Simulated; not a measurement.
**NH3 (triplet): correlated methods under varied settings at distance H1–H2 along a hydrogen transfer = 0.895 Å**

What do other methods and options give for NH3 (triplet) at this geometry, and how long do they take?

The runs use an electronic-structure code, Gaussian basis; the settings change from run to run.

6 further runs of the same task are left out: 6 that didn't finish.

### 1 What is computed

The geometry derives from fragments relaxed apart (PBE0/def2-TZVP) and kept rigid, so it is no stationary point. A hydrogen atom is moved between rigid fragments.

4 atoms, charge 0, spin multiplicity 3.

Atoms are counted from 1 here; the program's logs count them from 0.

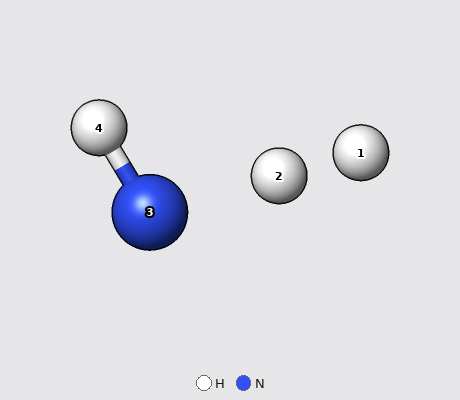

The structure; hydrogen white, nitrogen blue; atoms are numbered from 1 in the order of the file.

### 2 HF/def2-TZVP

File in.yaml:

```yaml
crystal:
  periodic: [false, false, false]
  atoms:
    - {symbol: H, position_ang: [-2.106345, 0.059434, 0.000000]}
    - {symbol: H, position_ang: [-1.211345, 0.059434, 0.000000]}
    - {symbol: N, position_ang: [0.204655, 0.059434, 0.000000]}
    - {symbol: H, position_ang: [0.473736, -0.944792, 0.000000]}
basis:
  gaussian: {orbitals: def2-TZVP}
magnetization: {spin_polarized: false, initial_magnetization: 2}
hamiltonian: {xc: hf}
output: {forces: true, orbitals: {seedname: orbitals}}
```

Command:

```
$ dft run in.yaml --threads 1 --pin off --events-out ev --progress --plain --max-ram 2393MiB
```

Log:

```text
Functional definition: HF
  name "HF"
  cite "Fock, Z. Phys. 61, 126 (1930) doi:10.1007/BF01340294"
  parent pbe
  exchange = exact_x
  correlation = 0
314 factors; their error is unknown
mean field evaluation 1: about -1524.5676 eV, gradient 1.1e1 eV
mean field evaluation 2: about -1525.2461 eV, gradient 4.5e0 eV
mean field evaluation 4: about -1525.4457 eV, gradient 9.6e-1 eV
mean field evaluation 8: about -1525.4622 eV, gradient 8.3e-2 eV
mean field evaluation 16: about -1525.4829 eV, gradient 2.6e-5 eV
mean field -1525.48286197 eV, -56.0604611680 hartree, gradient 2.6e-5 eV, S^2 2.000000; 0 other end points of the search recorded, 0 dependent functions left out
the calculation of the forces begins
reference -1525.48286197 eV, -56.0604611680 hartree; 6, 4 occupied and 43, 45 virtual orbitals, 314 factors
Total energy: -1525.48286197 eV, -56.0604611680 hartree
Atom 0 at    -2.106345     0.059434     0.000000 Å, force     2.442281    -0.196194     0.000000 eV/Å
Atom 1 at    -1.211345     0.059434     0.000000 Å, force    -4.668106     0.236353    -0.000000 eV/Å
Atom 2 at     0.204655     0.059434     0.000000 Å, force     2.550213    -0.809554    -0.000000 eV/Å
Atom 3 at     0.473736    -0.944792     0.000000 Å, force    -0.324388     0.769395     0.000000 eV/Å
Dipole moment:     0.200621    -0.322648    -0.000000 e Å
```

Run time: 0.12 s. Hardware: 1 thread of Arm Neoverse V2, shared host.

### 3 CCSDT on ROHF/def2-mTZVP

Edit in.yaml of step 2 so:

```diff
@@ -8,5 +8,4 @@
 basis:
-  gaussian: {orbitals: def2-TZVP}
+  gaussian: {orbitals: def2-mTZVP}
 magnetization: {spin_polarized: false, initial_magnetization: 2}
-hamiltonian: {xc: hf}
-output: {forces: true, orbitals: {seedname: orbitals}}
+correlation: {method: ccsdt, electrons: all}
```

Same command.

Log, cut to the lines that bear on the results:

```text
Functional definition: HF
  name "HF"
  cite "Fock, Z. Phys. 61, 126 (1930) doi:10.1007/BF01340294"
  parent pbe
[...]
434 factors; integrals over basis functions are off by at most 2.4e-7 eV
[...]
mean field -1525.24768398 eV, -56.0518185363 hartree, gradient 2.6e-6 eV, S^2 2.000000; 0 other end points of the search recorded, 0 dependent functions left out
reference -1525.24768398 eV, -56.0518185363 hartree; 6, 4 occupied and 22, 24 virtual orbitals, 434 factors
second order -4.22515971 eV of doubles, -0.16598332 eV of singles
cycle   1  -4.90938735 eV  change   -5.1e-1 eV  update   6.5e-2
[...]
cycle  16  -5.30774487 eV  change    9.0e-7 eV  update   8.0e-7
Total energy: -1530.55542885 eV, -56.2468745625 hartree
```

Run time: 2.3 s. Hardware: 1 thread of Arm Neoverse V2, shared host.

From the report: correlation -5.3077 eV; T1 0.036; largest double amplitude 0.06.

### 4 NEVPT2(2,9)/6-31G

Edit in.yaml of step 3 so:

```diff
@@ -8,4 +8,5 @@
 basis:
-  gaussian: {orbitals: def2-mTZVP}
+  gaussian: {orbitals: 6-31G}
 magnetization: {spin_polarized: false, initial_magnetization: 2}
-correlation: {method: ccsdt, electrons: all}
+correlation: {method: sc_nevpt2, electrons: outside_noble_gas, active_space: {window: {electrons: 2, orbitals: 9}}}
+scf: {lower_state_search: off}
```

The command is unchanged.

Log, cut to the lines that bear on the results:

```text
Functional definition: HF
  name "HF"
  cite "Fock, Z. Phys. 61, 126 (1930) doi:10.1007/BF01340294"
  parent pbe
[...]
228 factors; integrals over basis functions are off by at most 8.3e-4 eV
[...]
mean field -1524.30590327 eV, -56.0172087334 hartree, gradient 9.8e-6 eV, S^2 2.000000; 0 other end points of the search recorded, 0 dependent functions left out
reference -1524.30590327 eV, -56.0172087334 hartree; 6, 4 occupied and 9, 11 virtual orbitals, 228 factors
state -1524.42079957 eV, -56.0214310945 hartree
state -1524.42079957 eV, -56.0214310945 hartree; corrected -1526.46208380 eV, -56.0964469063 hartree
WARN: 5 active orbitals are nearly empty or full. The corrections depend on them more than the energy does, and are more stable in an active space without them
Total energy: -1526.46208380 eV, -56.0964469063 hartree
Checks for a lower state left out: stability, starts, cluster_reference, orbital_swaps, neighbouring_geometries, increment
```

Wall time 0.15 s (1 thread of Arm Neoverse V2, shared host).

From the report: 28 determinants; active occupations 1.00, 1.00, 0.00, 0.00, 0.00, 0.00, 0.00, 0.00, 0.00. The report marks this result as in doubt.

### 5 CCSD(T)/6-31G*

Edit in.yaml of step 4 so:

```diff
@@ -8,5 +8,6 @@
 basis:
-  gaussian: {orbitals: 6-31G}
+  gaussian: {orbitals: "6-31G*"}
 magnetization: {spin_polarized: false, initial_magnetization: 2}
-correlation: {method: sc_nevpt2, electrons: outside_noble_gas, active_space: {window: {electrons: 2, orbitals: 9}}}
-scf: {lower_state_search: off}
+hamiltonian: {xc: {name: B3LYP}}
+correlation: {method: ccsd_t, electrons: outside_noble_gas}
+output: {forces: true}
```

Launched as before.

Log, cut to the lines that bear on the results:

```text
Functional definition: B3LYP
  name "B3LYP"
  cite "Stephens, Devlin, Chabalowski & Frisch, J. Phys. Chem. 98, 11623 (1994) doi:10.1021/j100096a001"
  cite "Becke, Phys. Rev. A 38, 3098 (1988) doi:10.1103/PhysRevA.38.3098"
  cite "Lee, Yang & Parr, Phys. Rev. B 37, 785 (1988) doi:10.1103/PhysRevB.37.785"
  cite "Vosko, Wilk & Nusair, Can. J. Phys. 58, 1200 (1980) doi:10.1139/p80-159"
[...]
232 factors; integrals over basis functions are off by at most 1.1e-3 eV
[...]
mean field -1533.96407670 eV, -56.3721400605 hartree, gradient 2.9e-6 eV, S^2 2.000000; 0 other end points of the search recorded, 0 dependent functions left out
1 core orbitals not correlated: weight in the atoms' cores, before any rotation towards them, 1.000 or more for the frozen orbitals, at most 0.000 for the correlated occupied ones
reference -1524.38522466 eV, -56.0201237408 hartree; 5, 3 occupied and 15, 17 virtual orbitals, 232 factors
second order -3.82237338 eV of doubles, -0.35378301 eV of singles
cycle   1  -4.54318443 eV  change   -3.6e-1 eV  update   5.0e-2
[...]
cycle  12  -4.75030789 eV  change    1.1e-7 eV  update   1.5e-6
perturbative correction -0.07444849 eV, -0.0027359314 hartree
[...]
Total energy: -1529.20998104 eV, -56.1974302673 hartree
Atom 0 at    -2.106345     0.059434     0.000000 Å, force     1.291000    -0.146165     0.000000 eV/Å
Atom 1 at    -1.211345     0.059434     0.000000 Å, force    -2.431896     0.048214    -0.000000 eV/Å
Atom 2 at     0.204655     0.059434     0.000000 Å, force     1.308386     0.474492    -0.000000 eV/Å
Atom 3 at     0.473736    -0.944792     0.000000 Å, force    -0.167490    -0.376541     0.000000 eV/Å
Dipole moment:     0.081678    -0.330526     0.000000 e Å
```

Run time: 0.87 s. Hardware: 1 thread of Arm Neoverse V2, shared host.

From the report: correlation -4.8248 eV; T1 0.027; largest double amplitude 0.06. The orbitals are Kohn-Sham ones, so correlation energy and T1 don't compare with those on Hartree-Fock orbitals.

### 6 CCSD on UHF/6-31G

File in.yaml:

```yaml
crystal:
  periodic: [false, false, false]
  atoms:
    - {symbol: H, position_ang: [-2.106345, 0.059434, 0.000000]}
    - {symbol: H, position_ang: [-1.211345, 0.059434, 0.000000]}
    - {symbol: N, position_ang: [0.204655, 0.059434, 0.000000]}
    - {symbol: H, position_ang: [0.473736, -0.944792, 0.000000]}
basis:
  gaussian: {orbitals: 6-31G}
magnetization: {spin_polarized: true, initial_magnetization: 2}
correlation: {method: ccsd, electrons: all}
accuracy: high
```

Launched as before.

Log, cut to the lines that bear on the results:

```text
Functional definition: HF
  name "HF"
  cite "Fock, Z. Phys. 61, 126 (1930) doi:10.1007/BF01340294"
  parent pbe
[...]
342 factors; integrals over basis functions are off by at most 4.6e-9 eV
[...]
mean field -1524.55763228 eV, -56.0264596042 hartree, gradient 3.4e-8 eV, S^2 2.039439; 1 other end points of the search recorded, 0 dependent functions left out
determinant -1524.55763228 eV, -56.0264596042 hartree, with singles and doubles -1527.35175216 eV, -56.1291416157 hartree
determinant -1521.20748978 eV, -55.9033441380 hartree, with singles and doubles -1524.06933065 eV, -56.0085148502 hartree
reference -1524.55763228 eV, -56.0264596042 hartree; 6, 4 occupied and 9, 11 virtual orbitals, 342 factors
second order -2.19955453 eV of doubles, -0.00000000 eV of singles
cycle   1  -2.79381984 eV  change    3.0e-4 eV  update   9.3e-4
[...]
cycle  18  -2.79423392 eV  change  -2.6e-10 eV  update  9.2e-10
Total energy: -1527.35186620 eV, -56.1291458066 hartree
```

Wall time 0.75 s (1 thread of Arm Neoverse V2, shared host).

From the report: ⟨S²⟩ of the determinant 2.039 (pure triplet: 2.00); correlation -2.7942 eV; T1 0.016; largest double amplitude 0.06.

### 7 MP2 on UHF/def2-mTZVP

Edit in.yaml of step 6 so:

```diff
@@ -8,5 +8,5 @@
 basis:
-  gaussian: {orbitals: 6-31G}
+  gaussian: {orbitals: def2-mTZVP}
 magnetization: {spin_polarized: true, initial_magnetization: 2}
-correlation: {method: ccsd, electrons: all}
-accuracy: high
+correlation: {method: mp2, electrons: outside_noble_gas}
+output: {forces: true}
```

Same command.

Log, cut to the lines that bear on the results:

```text
Functional definition: HF
  name "HF"
  cite "Fock, Z. Phys. 61, 126 (1930) doi:10.1007/BF01340294"
  parent pbe
[...]
264 factors; integrals over basis functions are off by at most 1.3e-3 eV
[...]
mean field -1525.58492500 eV, -56.0642119150 hartree, gradient 2.3e-6 eV, S^2 2.046005; 0 other end points of the search recorded, 0 dependent functions left out
1 core orbitals not correlated: weight in the atoms' cores, before any rotation towards them, 1.000 or more for the frozen orbitals, at most 0.000 for the correlated occupied ones
reference -1525.58492500 eV, -56.0642119150 hartree; 5, 3 occupied and 22, 24 virtual orbitals, 264 factors
second order -3.64805137 eV of doubles, -0.00000000 eV of singles
[...]
Total energy: -1529.23297637 eV, -56.1982753302 hartree
Atom 0 at    -2.106345     0.059434     0.000000 Å, force     1.573248    -0.152965     0.000000 eV/Å
Atom 1 at    -1.211345     0.059434     0.000000 Å, force    -2.507961     0.084346    -0.000000 eV/Å
Atom 2 at     0.204655     0.059434     0.000000 Å, force     1.169852     0.060948     0.000000 eV/Å
Atom 3 at     0.473736    -0.944792     0.000000 Å, force    -0.235139     0.007672    -0.000000 eV/Å
Dipole moment:     0.076814    -0.345366    -0.000000 e Å
```

Run time: 0.15 s. Hardware: 1 thread of Arm Neoverse V2, shared host.

From the report: ⟨S²⟩ of the determinant 2.046 (pure triplet: 2.00).

### 8 CCSD(T) on UHF/def2-TZVP

Edit in.yaml of step 7 so:

```diff
@@ -8,5 +8,4 @@
 basis:
-  gaussian: {orbitals: def2-mTZVP}
+  gaussian: {orbitals: def2-TZVP}
 magnetization: {spin_polarized: true, initial_magnetization: 2}
-correlation: {method: mp2, electrons: outside_noble_gas}
-output: {forces: true}
+correlation: {method: ccsd_t, electrons: outside_noble_gas}
```

Launched as before.

Log, cut to the lines that bear on the results:

```text
Functional definition: HF
  name "HF"
  cite "Fock, Z. Phys. 61, 126 (1930) doi:10.1007/BF01340294"
  parent pbe
[...]
349 factors; integrals over basis functions are off by at most 1.1e-3 eV
[...]
mean field -1525.82066375 eV, -56.0728751545 hartree, gradient 2.5e-6 eV, S^2 2.043377; 1 other end points of the search recorded, 0 dependent functions left out
determinant -1525.82066375 eV, -56.0728751545 hartree, with singles and doubles -1531.32481659 eV, -56.2751490404 hartree
determinant -1522.41615395 eV, -55.9477617269 hartree, with singles and doubles -1528.06340588 eV, -56.1552944074 hartree
1 core orbitals not correlated: weight in the atoms' cores, before any rotation towards them, 1.000 or more for the frozen orbitals, at most 0.000 for the correlated occupied ones
reference -1525.82066375 eV, -56.0728751545 hartree; 5, 3 occupied and 43, 45 virtual orbitals, 349 factors
second order -4.70140514 eV of doubles, -0.00000000 eV of singles
cycle   1  -5.44926691 eV  change   -4.6e-1 eV  update   1.7e-2
[...]
cycle  10  -5.46923075 eV  change   -5.3e-6 eV  update   9.1e-6
perturbative correction -0.14296677 eV, -0.0052539317 hartree
Total energy: -1531.43286127 eV, -56.2791196093 hartree
```

Wall time 0.75 s (1 thread of Arm Neoverse V2, shared host).

From the report: ⟨S²⟩ of the determinant 2.043 (pure triplet: 2.00); correlation -5.6122 eV; T1 0.021; largest double amplitude 0.05.

### 9 CCSDT on UHF/6-31++G**

Edit in.yaml of step 8 so:

```diff
@@ -8,4 +8,5 @@
 basis:
-  gaussian: {orbitals: def2-TZVP}
+  gaussian: {orbitals: "6-31++G**", fitting: {mean_field: def2-universal-jkfit}}
 magnetization: {spin_polarized: true, initial_magnetization: 2}
-correlation: {method: ccsd_t, electrons: outside_noble_gas}
+correlation: {method: ccsdt, electrons: all}
+scf: {lower_state_search: light}
```

Same command.

Log, cut to the lines that bear on the results:

```text
Functional definition: HF
  name "HF"
  cite "Fock, Z. Phys. 61, 126 (1930) doi:10.1007/BF01340294"
  parent pbe
[...]
131 factors; integrals over basis functions are off by at most 3.2e-1 eV
[...]
mean field -1525.30242036 eV, -56.0538300613 hartree, gradient 1.7e-6 eV, S^2 2.041604; 1 other end points of the search recorded, 0 dependent functions left out
determinant -1525.30242036 eV, -56.0538300613 hartree, with singles and doubles -1530.04215551 eV, -56.2280121151 hartree
determinant -1521.89197479 eV, -55.9284984983 hartree, with singles and doubles -1526.72730015 eV, -56.1061934276 hartree
reference -1525.30242036 eV, -56.0538300613 hartree; 6, 4 occupied and 31, 33 virtual orbitals, 131 factors
second order -3.99105348 eV of doubles, -0.00000000 eV of singles
cycle   1  -4.48646498 eV  change   -5.0e-1 eV  update   5.8e-2
[...]
cycle  18  -4.84406666 eV  change    3.5e-7 eV  update   3.3e-7
Total energy: -1530.14648703 eV, -56.2318462278 hartree
```

It took 6 s on 1 thread of Arm Neoverse V2, shared host.

From the report: ⟨S²⟩ of the determinant 2.042 (pure triplet: 2.00); correlation -4.8441 eV; T1 0.018; largest double amplitude 0.04.

### 10 All runs side by side

Where basis and cores are those of an earlier FCI/6-31G run (-1527.3665 eV), and the state is the same kind, the miss against it is given. † marks a result that the program doubts.

```tsv
level	correlated	functions	energy (eV)	from FCI (meV)	time
HF/def2-TZVP		49	-1525.4829		0.12 s
CCSDT on ROHF/def2-mTZVP	all	28	-1530.5554		2.3 s
NEVPT2(2,9)/6-31G †	outside noble gas	15	-1526.4621	904.4	0.15 s
CCSD(T)/6-31G* (on B3LYP orbitals)	outside noble gas	21	-1529.2100		0.87 s
CCSD on UHF/6-31G	all	15	-1527.3519		0.75 s
MP2 on UHF/def2-mTZVP	outside noble gas	28	-1529.2330		0.15 s
CCSD(T) on UHF/def2-TZVP	outside noble gas	49	-1531.4329		0.75 s
CCSDT on UHF/6-31++G**	all	37	-1530.1465		6 s
```

### 11 Results

```
quantity                        value
    runs                            8
quickest         HF/def2-TZVP, 0.12 s
 slowest  CCSDT on UHF/6-31++G**, 6 s
```

In words: Total energies in different bases, with other cores or another treatment of relativity can't be set against each other. CCSDT on UHF/6-31++G** took 50 times as long as HF/def2-TZVP; the jobs differ in more than the method.
